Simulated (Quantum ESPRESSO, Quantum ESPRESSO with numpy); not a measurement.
# BaO2: |S| of electrons against n = N_ionised, fitted and tested on a withheld row

System: BaO2, 1 Ba and 2 O in the cell, space group Cmmm. Cell as run: a = 3.929, b = 3.929, c = 3.460 Å, angles 90.0, 90.0, 120.3°, 3 atoms. From the study “What limits the mobility in BaO2”.

Method: DFT LDA, scalar-relativistic, plane waves, GBRV ultrasoft pseudopotentials (Quantum ESPRESSO 7.5). Settings shared by all rows: cutoff 45 Ry, fixed occupations. The relaxation-time mobilities include in-scattering, computed again from the inputs after a first pass without it. The continuum model cannot tell whether a carrier traps itself on a few atoms, as holes do in many halides and oxides. Two models stand side by side: the polaron model dresses the carrier and counts polar modes alone, while the relaxation-time model keeps the bare mass and adds acoustic and impurity scattering, so their mobilities need not agree. Hellwarth's formula also reads low where kT is well under the phonon energy, by about 3kT/2ħω. These are closed-form models on parabolic, isotropic bands, good for trends.

Parabolic valleys; elastic rates added, polar scattering with in-scattering (Rode's ladder).

Computed values, one withheld:

```csv
n = N_ionised (cm⁻³),|S| of electrons (μV/K)
1.000e15,972
1.000e16,?
1.000e17,576
1.000e18,380
1.000e19,198
1.000e20,73
```

Q: What |S| of electrons should the row at n = N_ionised = 1.000e16 cm⁻³ hold? Fit a suitable law to the other rows.

**Law.** For a non-degenerate semiconductor the Seebeck coefficient moves by (k/e) ln 10 = 198 μV/K for each decade of carriers, a straight line in log10 n. Only rows with |S| over 200 μV/K (a picked bound, near the onset of degeneracy) and past any maximum of |S| are used. In symbols, S = c0 + c1 log10 n, with |S| of electrons in μV/K.

**Fit.** Least squares on 3 rows: the means are 16.6667 for log10 n and 642.667 for the value; the sums about the means are Sxx = 4.66667 and Sxy = -921.333. So c1 = Sxy/Sxx = -197.43 and c0 = 642.667 − c1 × 16.6667 = 3933.14.

```csv
n = N_ionised (cm⁻³),log10 n,computed,fit,computed − fit
1.000e15,15,972,971.7,0.3
1.000e17,17,576,576.8,-0.8
1.000e18,18,380,379.4,0.6
```

The slope is -197 μV/K a decade, 100 % of the non-degenerate 198.

**Prediction.** At n = N_ionised = 1.000e16 cm⁻³, log10 n = 16, so the law predicts 774.3 μV/K. The computed value is 774 μV/K, within one unit of its last digit of the prediction. The row lies between fitted rows, so this is an interpolation.

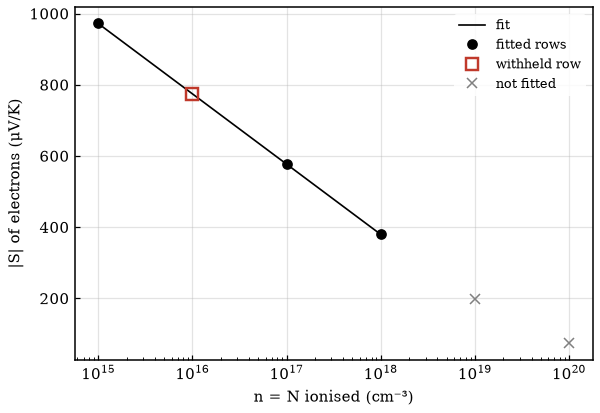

The rows, the fitted law and the withheld row.

Measured cost of this study's runs, whether or not they are used above (LDA, BaO2, 3 atoms, cutoff 45 Ry), on shared hosts:

| program | run | k-mesh | dense mesh | hardware | runs | wall time |
| --- | --- | --- | --- | --- | --- | --- |
| Quantum ESPRESSO's pw.x | SCF | 6×6×6 | – | 4 MPI ranks of Arm Neoverse V1 | 1 | 8.3 s |
| Quantum ESPRESSO's pw.x | cell relaxation | 8×8×6 | – | 4 MPI ranks of Arm Neoverse V1 | 1 | 3.2 min |
| Quantum ESPRESSO's pw.x | SCF | 8×8×6 | – | 4 MPI ranks of Arm Neoverse V1 | 1 | 11 s |
| Quantum ESPRESSO's pw.x | states at fixed density | 12×12×12 | 12×12×12 | 4 MPI ranks of Arm Neoverse V1 | 1 | 25 s |
| Quantum ESPRESSO's pw.x | bands at fixed density | – | – | 4 MPI ranks of Arm Neoverse V1 | 10 | 1.3 to 21 s each |
| Quantum ESPRESSO's pw.x | relaxation of atoms | 6×6×6 | – | 4 MPI ranks of Arm Neoverse V1 | 8 | 9.3 to 23 s each |
| Quantum ESPRESSO's ph.x | phonons by linear response | 8×8×6 | – | 4 MPI ranks of Arm Neoverse V1 | 1 | 3.6 min |
| Quantum ESPRESSO's dynmat.x | zone-centre modes, IR and Raman | 8×8×6 | – | 1 thread of Arm Neoverse V1 | 3 | 0.45 s each |

Each time is that of one step. Some steps read the files of earlier runs, which need not all be listed here.

[Launcher and loader lines and one remark on files are left out of these logs.]

[Logs are printed without paths, hosts, clocks, repeated set-up lines and the standing remarks that a program may print on its own settings, such as how far it seeks lower states.]

[Hosts, paths, dates, database ids (printed as entryN), source tags and the programs' standing remarks are cut or masked in the printed files.]
